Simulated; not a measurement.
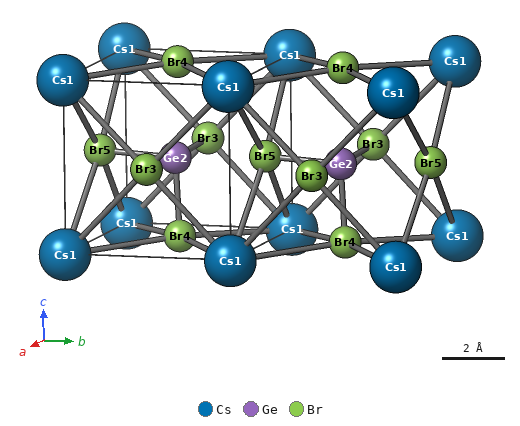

**Figure 1.** The input geometry (ball-and-stick view of the cell of the calculation, repeated 1 × 2 × 1, seen slightly off an axis; atoms are numbered from 1 in the order of the input). An atom can appear more than once, as a periodic image.

## CsGeBr3: geometry relaxation (part 1 of 2)

System: CsGeBr3 (R3m, 5 atoms in the cell).
Method: DFT, PBEsol, plane waves, PAW, no spin polarisation.

The structure derives from a Materials Project entry. The geometry comes from this level: PBE. Figures and captions count atoms from 1; the log counts them from 0 in places.

**Log**
```
Engine: dft, aarch64-unknown-linux-gnu
Pseudopotentials: kind: paw
Pseudopotential: Cs, paw, valence charge 9, recommended cutoff 420 eV (normal), Cs.paw
Pseudopotential: Ge, paw, valence charge 14, recommended cutoff 420 eV (normal), Ge.paw
Pseudopotential: Br, paw, valence charge 7, recommended cutoff 420 eV (normal), Br.paw
Functional definition: PBEsol
  exchange = pbesol_x
  correlation = pbesol_c
Crystal: 5 atoms, lattice volume = 194.397 Å³
Basis set: ecut = 420 eV, 3821 PW (Γ), exchange–correlation on 80×80×80 points (8 copies of the dense FFT grid, shifted against one another)
Bands: 27, of which v1, the nominal top of the filled ones, is band 22 counted from 1 (21 counted from 0)
Symmetry: 6 space group operations
Space group: R3m (ITA 160), of the structure as read, at distance tolerance 5.8e-5 Å
k-points: 13 of 64 (time reversal used)
Non-local potential: Cs, projectors of the file, l = 0: 3, l = 1: 2, l = 2: 2, l = 3: 2
Non-local potential: Ge, projectors of the file, l = 0: 2, l = 1: 2, l = 2: 3, l = 3: 1
Non-local potential: Br, projectors of the file, l = 0: 2, l = 1: 2, l = 2: 2
PAW form: soft (Blöchl's): semilocal exchange-correlation on the pseudo side does not see the compensation charge
PAW frozen core: Cs, regenerated for the run's functional, and the local potential with it (the file was generated under x = pbe(κ = 0.804, μ = 0.2195149727645171), c = pbe(β = 0.06672455060314922))
PAW frozen core: Ge, regenerated for the run's functional, and the local potential with it (the file was generated under x = pbe(κ = 0.804, μ = 0.2195149727645171), c = pbe(β = 0.06672455060314922))
PAW frozen core: Br, regenerated for the run's functional, and the local potential with it (the file was generated under x = pbe(κ = 0.804, μ = 0.2195149727645171), c = pbe(β = 0.06672455060314922))
PAW one-centre angular grid: Cs, 194 points (default); XC on 64 Gauss nodes
PAW one-centre angular grid: Ge, 590 points (default); XC on 64 Gauss nodes
PAW one-centre angular grid: Br, 110 points (default); XC on 64 Gauss nodes
Initial density: superposition of atomic densities (neutral atoms: chi_scale 0, normalization atom), corrected by the library's trained network
Initial wavefunctions: pseudopotential atomic-orbital guess
Functional: x = pbesol(κ = 0.804, μ = 0.12345679012345678), c = pbesol(β = 0.046)
SCF iter   1: F=—  HF=-18054.189210 eV  |F-HF|=—  |Δ(HF+E_count)|=         —  Δρ=1.37e-3  dr2=4.24e-3  ethr=1.77e-3  ⟨swp⟩=8.7  Hψ=1805  notcnv=0
preconditioner: auto → Resta (q_TF=auto, 2.130 Å⁻¹)  ε∞=3.2  [insulator: Δε(μ)=1.423 eV  Ē_g=10.089 eV  σ=0.020 eV  W_gap=1.00  n_scr=26 (ndim 8)  ℏωp=15.1 eV  f_vac=0.053  D(μ)=0.00/eV (n_scr^D=0)  ε∞_Penn≈3.2]
SCF iter   2: F=—  HF=-18054.187120 eV  |F-HF|=—  |Δ(HF+E_count)|=   2.09e-3  Δρ=7.79e-4  dr2=1.26e-3  ethr=9.64e-6  ⟨swp⟩=2.4  Hψ=799  notcnv=0  defer=13
SCF iter   3: F=—  HF=-18054.187381 eV  |F-HF|=—  |Δ(HF+E_count)|=   2.62e-4  Δρ=2.18e-4  dr2=1.02e-4  ethr=2.86e-6  ⟨swp⟩=2.8  Hψ=650  notcnv=0  defer=13
SCF iter   4: F=—  HF=-18054.187396 eV  |F-HF|=—  |Δ(HF+E_count)|=   1.41e-5  Δρ=7.44e-5  dr2=1.27e-5  ethr=2.32e-7  ⟨swp⟩=2.0  Hψ=618  notcnv=0  defer=13
SCF iter   5: F=—  HF=-18054.187423 eV  |F-HF|=—  |Δ(HF+E_count)|=   2.74e-5  Δρ=2.54e-5  dr2=1.93e-6  ethr=2.88e-8  ⟨swp⟩=2.0  Hψ=606  notcnv=0  defer=13
SCF iter   6: F=—  HF=-18054.187425 eV  |F-HF|=—  |Δ(HF+E_count)|=   1.91e-6  Δρ=7.38e-6  dr2=1.47e-7  ethr=4.40e-9  ⟨swp⟩=2.0  Hψ=624  notcnv=0  defer=13
SCF iter   7: F=-18054.187425 eV  HF=-18054.187425 eV  |F-HF|=6.21e-9  |Δ(HF+E_count)|=   1.55e-7  Δρ=1.81e-6  dr2=1.08e-8  ethr=2.27e-10  ⟨swp⟩=5.0  Hψ=1316  notcnv=0
SCF 1 converged in 7 iterations: F = -18054.187425 eV  dr2 = 1.08e-8
  greatest PAW one-centre occupation: 0.998 electrons in one spin orbital (limit 2), on the Ge atom at site 1 (counted from 0), in its partial waves of l = 2
relax step   1: F+E_penalty+E_count = -18054.18742504 eV  Δ(F+E_penalty+E_count) = +0.000e0 eV  max|allowed force component| = 1.150e-1 eV/Å  Δτ_max = 0.0000 Å  P = -1.316 GPa  Ω = 194.397 Å³  (7 SCF iters, dr2 threshold 1.00e-7 eV, accepted)
Crystal: 5 atoms, lattice volume = 185.534 Å³
Basis set: ecut = 420 eV, 3641 PW (Γ), exchange–correlation on 80×80×80 points (8 copies of the dense FFT grid, shifted against one another)
Initial density: handed on by an earlier stage of this run
Initial wavefunctions: those handed on with the density
iter 1 solved again at ethr=1.50e-5 eV; its pass at ethr=3.10e-3 eV (dr2=6.59e-3 eV) is discarded
SCF iter   1: F=—  HF=-18054.245760 eV  |F-HF|=—  |Δ(HF+E_count)|=         —  Δρ=1.28e-3  dr2=6.70e-3  ethr=1.50e-5  ⟨swp⟩=2.2  Hψ=2217  notcnv=0
preconditioner: auto → Resta (q_TF=auto, 2.146 Å⁻¹)  ε∞=3.3  [insulator: Δε(μ)=1.259 eV  Ē_g=10.223 eV  σ=0.020 eV  W_gap=1.00  n_scr=26 (ndim 8)  ℏωp=15.4 eV  f_vac=0.041  D(μ)=0.00/eV (n_scr^D=0)  ε∞_Penn≈3.3]
SCF iter   2: F=—  HF=-18054.243785 eV  |F-HF|=—  |Δ(HF+E_count)|=   1.97e-3  Δρ=5.67e-4  dr2=1.55e-3  ethr=1.50e-5  ⟨swp⟩=2.7  Hψ=583  notcnv=0
SCF iter   3: F=—  HF=-18054.243213 eV  |F-HF|=—  |Δ(HF+E_count)|=   5.73e-4  Δρ=1.93e-4  dr2=1.86e-4  ethr=3.51e-6  ⟨swp⟩=2.2  Hψ=564  notcnv=0
SCF iter   4: F=—  HF=-18054.243203 eV  |F-HF|=—  |Δ(HF+E_count)|=   9.69e-6  Δρ=1.02e-4  dr2=1.84e-5  ethr=4.22e-7  ⟨swp⟩=2.0  Hψ=621  notcnv=0
SCF iter   5: F=—  HF=-18054.243187 eV  |F-HF|=—  |Δ(HF+E_count)|=   1.59e-5  Δρ=2.78e-5  dr2=1.07e-6  ethr=4.18e-8  ⟨swp⟩=2.0  Hψ=635  notcnv=0
SCF iter   6: F=-18054.243188 eV  HF=-18054.243188 eV  |F-HF|=5.79e-8  |Δ(HF+E_count)|=   1.43e-6  Δρ=4.81e-6  dr2=4.62e-8  ethr=1.14e-9  ⟨swp⟩=4.8  Hψ=1236  notcnv=0
SCF 2 converged in 6 iterations: F = -18054.243188 eV  dr2 = 4.62e-8
relax step   2: F+E_penalty+E_count = -18054.24318841 eV  Δ(F+E_penalty+E_count) = -5.576e-2 eV  max|allowed force component| = 2.467e-2 eV/Å  Δτ_max = 0.0277 Å  P = -0.712 GPa  Ω = 185.534 Å³  energy of the carried Pulay correction = +5.878e-4 eV  (6 SCF iters, dr2 threshold 5.00e-7 eV, accepted)
Crystal: 5 atoms, lattice volume = 168.931 Å³
Basis set: ecut = 420 eV, 3311 PW (Γ), exchange–correlation on 80×80×80 points (8 copies of the dense FFT grid, shifted against one another)
iter 1 solved again at ethr=3.68e-5 eV; its pass at ethr=3.10e-3 eV (dr2=1.62e-2 eV) is discarded
SCF iter   1: F=—  HF=-18054.278795 eV  |F-HF|=—  |Δ(HF+E_count)|=         —  Δρ=2.17e-3  dr2=1.64e-2  ethr=3.68e-5  ⟨swp⟩=2.7  Hψ=2258  notcnv=0
preconditioner: auto → Resta (q_TF=auto, 2.180 Å⁻¹)  ε∞=3.4  [insulator: Δε(μ)=0.717 eV  Ē_g=10.430 eV  σ=0.020 eV  W_gap=1.00  n_scr=26 (ndim 8)  ℏωp=16.2 eV  f_vac=0.026  D(μ)=0.00/eV (n_scr^D=0)  ε∞_Penn≈3.4]
SCF iter   2: F=—  HF=-18054.273971 eV  |F-HF|=—  |Δ(HF+E_count)|=   4.82e-3  Δρ=1.17e-3  dr2=5.65e-3  ethr=3.68e-5  ⟨swp⟩=3.9  Hψ=583  notcnv=0
SCF iter   3: F=—  HF=-18054.271671 eV  |F-HF|=—  |Δ(HF+E_count)|=   2.30e-3  Δρ=3.88e-4  dr2=4.92e-4  ethr=1.28e-5  ⟨swp⟩=3.2  Hψ=604  notcnv=0
SCF iter   4: F=—  HF=-18054.271483 eV  |F-HF|=—  |Δ(HF+E_count)|=   1.88e-4  Δρ=2.00e-4  dr2=5.71e-5  ethr=1.12e-6  ⟨swp⟩=2.0  Hψ=713  notcnv=0
SCF iter   5: F=—  HF=-18054.271451 eV  |F-HF|=—  |Δ(HF+E_count)|=   3.17e-5  Δρ=6.88e-5  dr2=5.16e-6  ethr=1.30e-7  ⟨swp⟩=2.0  Hψ=626  notcnv=0
SCF iter   6: F=-18054.271457 eV  HF=-18054.271457 eV  |F-HF|=7.66e-9  |Δ(HF+E_count)|=   5.49e-6  Δρ=9.30e-6  dr2=1.09e-7  ethr=1.14e-9  ⟨swp⟩=4.0  Hψ=1522  notcnv=0
SCF 3 converged in 6 iterations: F = -18054.271457 eV  dr2 = 1.09e-7
relax step   3: F+E_penalty+E_count = -18054.27145685 eV  Δ(F+E_penalty+E_count) = -2.827e-2 eV  max|allowed force component| = 1.649e-1 eV/Å  Δτ_max = 0.0608 Å  P = +0.616 GPa  Ω = 168.931 Å³  energy of the carried Pulay correction = +1.766e-3 eV  (6 SCF iters, dr2 threshold 5.00e-7 eV, accepted)
Crystal: 5 atoms, lattice volume = 173.661 Å³
Basis set: ecut = 420 eV, 3413 PW (Γ), exchange–correlation on 80×80×80 points (8 copies of the dense FFT grid, shifted against one another)
iter 1 solved again at ethr=8.39e-6 eV; its pass at ethr=3.10e-3 eV (dr2=3.69e-3 eV) is discarded
SCF iter   1: F=—  HF=-18054.280999 eV  |F-HF|=—  |Δ(HF+E_count)|=         —  Δρ=9.43e-4  dr2=3.72e-3  ethr=8.39e-6  ⟨swp⟩=2.5  Hψ=2212  notcnv=0
preconditioner: auto → Resta (q_TF=auto, 2.170 Å⁻¹)  ε∞=3.4  [insulator: Δε(μ)=0.868 eV  Ē_g=10.359 eV  σ=0.020 eV  W_gap=1.00  n_scr=26 (ndim 8)  ℏωp=15.9 eV  f_vac=0.029  D(μ)=0.00/eV (n_scr^D=0)  ε∞_Penn≈3.4]
SCF iter   2: F=—  HF=-18054.279905 eV  |F-HF|=—  |Δ(HF+E_count)|=   1.09e-3  Δρ=4.59e-4  dr2=8.21e-4  ethr=8.39e-6  ⟨swp⟩=2.8  Hψ=606  notcnv=0
SCF iter   3: F=—  HF=-18054.279620 eV  |F-HF|=—  |Δ(HF+E_count)|=   2.85e-4  Δρ=1.54e-4  dr2=8.09e-5  ethr=1.86e-6  ⟨swp⟩=2.3  Hψ=589  notcnv=0
SCF iter   4: F=—  HF=-18054.279611 eV  |F-HF|=—  |Δ(HF+E_count)|=   8.54e-6  Δρ=6.47e-5  dr2=1.12e-5  ethr=1.84e-7  ⟨swp⟩=2.0  Hψ=631  notcnv=0
SCF iter   5: F=—  HF=-18054.279610 eV  |F-HF|=—  |Δ(HF+E_count)|=   1.25e-6  Δρ=1.99e-5  dr2=7.73e-7  ethr=2.54e-8  ⟨swp⟩=2.1  Hψ=598  notcnv=0
SCF iter   6: F=-18054.279611 eV  HF=-18054.279611 eV  |F-HF|=1.79e-8  |Δ(HF+E_count)|=   6.99e-7  Δρ=2.84e-6  dr2=1.40e-8  ethr=1.14e-9  ⟨swp⟩=5.0  Hψ=1315  notcnv=0
SCF 4 converged in 6 iterations: F = -18054.279611 eV  dr2 = 1.40e-8
relax step   4: F+E_penalty+E_count = -18054.27961094 eV  Δ(F+E_penalty+E_count) = -8.154e-3 eV  max|allowed force component| = 1.809e-2 eV/Å  Δτ_max = 0.0235 Å  P = -0.060 GPa  Ω = 173.661 Å³  energy of the carried Pulay correction = +1.420e-3 eV  (6 SCF iters, dr2 threshold 5.00e-7 eV, accepted)
Crystal: 5 atoms, lattice volume = 172.902 Å³
Basis set: ecut = 420 eV, 3383 PW (Γ), exchange–correlation on 80×80×80 points (8 copies of the dense FFT grid, shifted against one another)
iter 1 solved again at ethr=1.23e-6 eV; its pass at ethr=3.10e-3 eV (dr2=5.43e-4 eV) is discarded
SCF iter   1: F=—  HF=-18054.281121 eV  |F-HF|=—  |Δ(HF+E_count)|=         —  Δρ=3.23e-4  dr2=3.20e-4  ethr=1.23e-6  ⟨swp⟩=3.0  Hψ=2106  notcnv=0
preconditioner: auto → Resta (q_TF=auto, 2.172 Å⁻¹)  ε∞=3.4  [insulator: Δε(μ)=0.818 eV  Ē_g=10.355 eV  σ=0.020 eV  W_gap=1.00  n_scr=26 (ndim 8)  ℏωp=16.0 eV  f_vac=0.028  D(μ)=0.00/eV (n_scr^D=0)  ε∞_Penn≈3.4]
SCF iter   2: F=—  HF=-18054.281044 eV  |F-HF|=—  |Δ(HF+E_count)|=   7.70e-5  Δρ=1.72e-4  dr2=1.00e-4  ethr=7.28e-7  ⟨swp⟩=1.6  Hψ=366  notcnv=0
SCF iter   3: F=—  HF=-18054.281017 eV  |F-HF|=—  |Δ(HF+E_count)|=   2.74e-5  Δρ=3.93e-5  dr2=2.88e-6  ethr=2.28e-7  ⟨swp⟩=2.1  Hψ=534  notcnv=0
SCF iter   4: F=—  HF=-18054.281022 eV  |F-HF|=—  |Δ(HF+E_count)|=   4.74e-6  Δρ=1.91e-5  dr2=8.10e-7  ethr=6.55e-9  ⟨swp⟩=2.0  Hψ=631  notcnv=0
SCF iter   5: F=—  HF=-18054.281022 eV  |F-HF|=—  |Δ(HF+E_count)|=   6.55e-8  Δρ=7.31e-6  dr2=2.07e-7  ethr=1.84e-9  ⟨swp⟩=2.0  Hψ=535  notcnv=0
SCF iter   6: F=-18054.281022 eV  HF=-18054.281022 eV  |F-HF|=1.35e-9  |Δ(HF+E_count)|=   3.79e-8  Δρ=1.96e-6  dr2=1.28e-8  ethr=1.54e-10  ⟨swp⟩=5.0  Hψ=1323  notcnv=0
SCF 5 converged in 6 iterations: F = -18054.281022 eV  dr2 = 1.28e-8
relax step   5: F+E_penalty+E_count = -18054.28102164 eV  Δ(F+E_penalty+E_count) = -1.411e-3 eV  max|allowed force component| = 2.119e-2 eV/Å  Δτ_max = 0.0086 Å  P = -0.050 GPa  Ω = 172.902 Å³  energy of the carried Pulay correction = +1.475e-3 eV  (6 SCF iters, dr2 threshold 6.80e-8 eV, accepted)
Crystal: 5 atoms, lattice volume = 171.643 Å³
Basis set: ecut = 420 eV, 3335 PW (Γ), exchange–correlation on 80×80×80 points (8 copies of the dense FFT grid, shifted against one another)
iter 1 solved again at ethr=6.07e-6 eV; its pass at ethr=3.10e-3 eV (dr2=2.67e-3 eV) is discarded
SCF iter   1: F=—  HF=-18054.283434 eV  |F-HF|=—  |Δ(HF+E_count)|=         —  Δρ=8.57e-4  dr2=2.78e-3  ethr=6.07e-6  ⟨swp⟩=2.8  Hψ=2297  notcnv=0
preconditioner: auto → Resta (q_TF=auto, 2.175 Å⁻¹)  ε∞=3.4  [insulator: Δε(μ)=0.763 eV  Ē_g=10.371 eV  σ=0.020 eV  W_gap=1.00  n_scr=26 (ndim 8)  ℏωp=16.0 eV  f_vac=0.026  D(μ)=0.00/eV (n_scr^D=0)  ε∞_Penn≈3.4]
SCF iter   2: F=—  HF=-18054.282672 eV  |F-HF|=—  |Δ(HF+E_count)|=   7.63e-4  Δρ=4.34e-4  dr2=7.61e-4  ethr=6.07e-6  ⟨swp⟩=2.0  Hψ=390  notcnv=0
SCF iter   3: F=—  HF=-18054.282425 eV  |F-HF|=—  |Δ(HF+E_count)|=   2.47e-4  Δρ=7.93e-5  dr2=1.75e-5  ethr=1.73e-6  ⟨swp⟩=2.0  Hψ=479  notcnv=0
SCF iter   4: F=—  HF=-18054.282435 eV  |F-HF|=—  |Δ(HF+E_count)|=   1.05e-5  Δρ=4.32e-5  dr2=2.71e-6  ethr=3.97e-8  ⟨swp⟩=2.0  Hψ=631  notcnv=0
SCF iter   5: F=—  HF=-18054.282433 eV  |F-HF|=—  |Δ(HF+E_count)|=   2.24e-6  Δρ=1.32e-5  dr2=2.85e-7  ethr=6.16e-9  ⟨swp⟩=2.0  Hψ=637  notcnv=0
SCF iter   6: F=-18054.282433 eV  HF=-18054.282433 eV  |F-HF|=9.67e-9  |Δ(HF+E_count)|=   4.89e-7  Δρ=2.01e-6  dr2=6.48e-9  ethr=6.38e-11  ⟨swp⟩=3.9  Hψ=1561  notcnv=0
SCF 6 converged in 6 iterations: F = -18054.282433 eV  dr2 = 6.48e-9
relax step   6: F+E_penalty+E_count = -18054.28243338 eV  Δ(F+E_penalty+E_count) = -1.412e-3 eV  max|allowed force component| = 1.389e-2 eV/Å  Δτ_max = 0.0396 Å  P = +0.009 GPa  Ω = 171.643 Å³  energy of the carried Pulay correction = +1.566e-3 eV  (6 SCF iters, dr2 threshold 2.81e-8 eV, accepted)
Crystal: 5 atoms, lattice volume = 171.720 Å³
iter 1 solved again at ethr=1.79e-6 eV; its pass at ethr=3.10e-3 eV (dr2=7.87e-4 eV) is discarded
SCF iter   1: F=—  HF=-18054.282969 eV  |F-HF|=—  |Δ(HF+E_count)|=         —  Δρ=4.34e-4  dr2=8.37e-4  ethr=1.79e-6  ⟨swp⟩=2.3  Hψ=1722  notcnv=0
preconditioner: auto → Resta (q_TF=auto, 2.174 Å⁻¹)  ε∞=3.4  [insulator: Δε(μ)=0.770 eV  Ē_g=10.371 eV  σ=0.020 eV  W_gap=1.00  n_scr=26 (ndim 8)  ℏωp=16.0 eV  f_vac=0.026  D(μ)=0.00/eV (n_scr^D=0)  ε∞_Penn≈3.4]
SCF iter   2: F=—  HF=-18054.282740 eV  |F-HF|=—  |Δ(HF+E_count)|=   2.30e-4  Δρ=2.03e-4  dr2=1.80e-4  ethr=1.79e-6  ⟨swp⟩=2.0  Hψ=390  notcnv=0
SCF iter   3: F=—  HF=-18054.282676 eV  |F-HF|=—  |Δ(HF+E_count)|=   6.37e-5  Δρ=4.08e-5  dr2=5.75e-6  ethr=4.09e-7  ⟨swp⟩=2.2  Hψ=467  notcnv=0
SCF iter   4: F=—  HF=-18054.282684 eV  |F-HF|=—  |Δ(HF+E_count)|=   8.12e-6  Δρ=1.43e-5  dr2=4.68e-7  ethr=1.31e-8  ⟨swp⟩=2.0  Hψ=617  notcnv=0
SCF iter   5: F=—  HF=-18054.282684 eV  |F-HF|=—  |Δ(HF+E_count)|=   1.56e-7  Δρ=6.39e-6  dr2=5.56e-8  ethr=1.06e-9  ⟨swp⟩=2.0  Hψ=637  notcnv=0
SCF iter   6: F=-18054.282684 eV  HF=-18054.282684 eV  |F-HF|=1.19e-8  |Δ(HF+E_count)|=   3.71e-8  Δρ=1.75e-6  dr2=4.35e-9  ethr=2.74e-11  ⟨swp⟩=5.0  Hψ=1465  notcnv=0
SCF 7 converged in 6 iterations: F = -18054.282684 eV  dr2 = 4.35e-9
relax step   7: F+E_penalty+E_count = -18054.28268428 eV  Δ(F+E_penalty+E_count) = -2.509e-4 eV  max|allowed force component| = 6.238e-3 eV/Å  Δτ_max = 0.0214 Å  P = +0.005 GPa  Ω = 171.720 Å³  energy of the carried Pulay correction = +1.561e-3 eV  (6 SCF iters, dr2 threshold 1.21e-8 eV, accepted)
Crystal: 5 atoms, lattice volume = 171.966 Å³
Basis set: ecut = 420 eV, 3347 PW (Γ), exchange–correlation on 80×80×80 points (8 copies of the dense FFT grid, shifted against one another)
iter 1 solved again at ethr=5.34e-7 eV; its pass at ethr=3.10e-3 eV (dr2=2.35e-4 eV) is discarded
```

The PBEsol relaxation behind this (5 atoms in its input) took 16 s on 4 threads of Arm Neoverse V1, with a peak memory of 0.47 GiB. Command: `dft run input.yaml --threads 4 --pin off --max-ram 5529MiB --backend cpu --events-out ev --progress --plain --runs-dir out`. The host was shared with other jobs. The program was a development build.
